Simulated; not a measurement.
# Image charges in a defect calculation: F_i in NaAsF₆

An F interstitial, placed in a void with 6 neighbours (F_i) in NaAsF₆ (R3̄), in a supercell of 64 atoms. The energies are PBEsol results of an electronic-structure code. The same total energies are turned into formation energies twice: with the image charges screened by the host's static dielectric constant, and with no screening of the image charge.

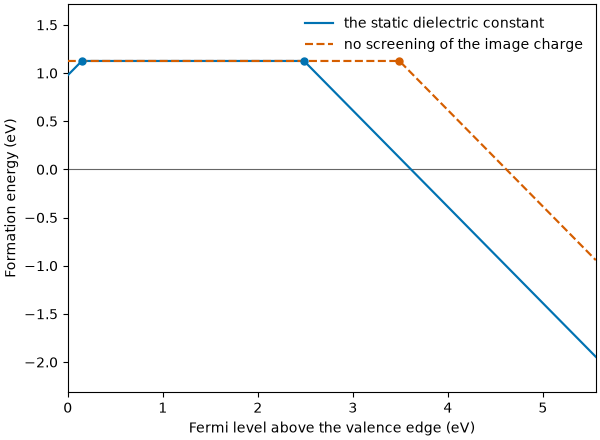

```
charge state  static dielectric constant (eV)  no screening of the image charge (eV)  difference (eV)
          +1                             0.98                                   1.98             1.00
           0                             1.13                                   1.13             0.00
          −1                             3.61                                   4.62             1.00
```

The image correction then takes the full Coulomb energy of point charges in vacuum; the state −1 shifts up by 1.00 eV, while the neutral one stays. The lowest states through the gap then read 0 → −1 in place of +1 → 0 → −1. Energies are for the Fermi level at the valence edge, with pure elements as references.

Wall times in the study that this comes from, which may hold more runs than are used here, all on 4 threads of Arm Neoverse V2, shared host:

| run | level | formula | atoms | charge | k-mesh | cutoff | runs | wall time |
| --- | --- | --- | --- | --- | --- | --- | --- | --- |
| relaxation of atoms | PBEsol | Na8As8F49 | 65 | -1 to +1 | 1×1×1 | 420 eV | 2 | 5.6 to 7.6 min each |
| relaxation of atoms | PBEsol, spin-polarised | Na8As8F49 | 65 | -1 to +1 | 1×1×1 | 420 eV | 3 | 8.8 to 14 min each |
| relaxation of atoms and bands | PBEsol | NaAsF6 | 8 | 0 | 2×2×2 | 420 eV | 1 | 7.3 s |
| SCF, from a saved state | PBEsol | Na8As8F49 | 65 | -1 to +1 | 2×2×2 | 420 eV | 2 | 79 to 83 s each |
| SCF, from a saved state | PBEsol, spin-polarised | Na8As8F49 | 65 | 0 | 2×2×2 | 420 eV | 4 | 3.4 to 7.1 min each |
| SCF and fields at the nuclei, from a saved state | PBEsol, spin-polarised | Na8As8F49 | 65 | -1 to +1 | 2×2×2 | 420 eV | 3 | 2.9 to 3.4 min each |
| SCF and bands | PBEsol | NaAsF6 | 8 | 0 | 4×4×4 | 420 eV | 1 | 7.2 s |
| place-levels (post-processing) | PBEsol | Na8As8F49 | 65 | 0 | – | – | 1 | 0.56 s |
| place-levels (post-processing) (altered settings) | PBEsol | Na8As8F49 | 65 | 0 | – | – | 1 | 0.55 s |

Each time is that of one step. Some steps read the files of earlier runs, which need not all be listed here.
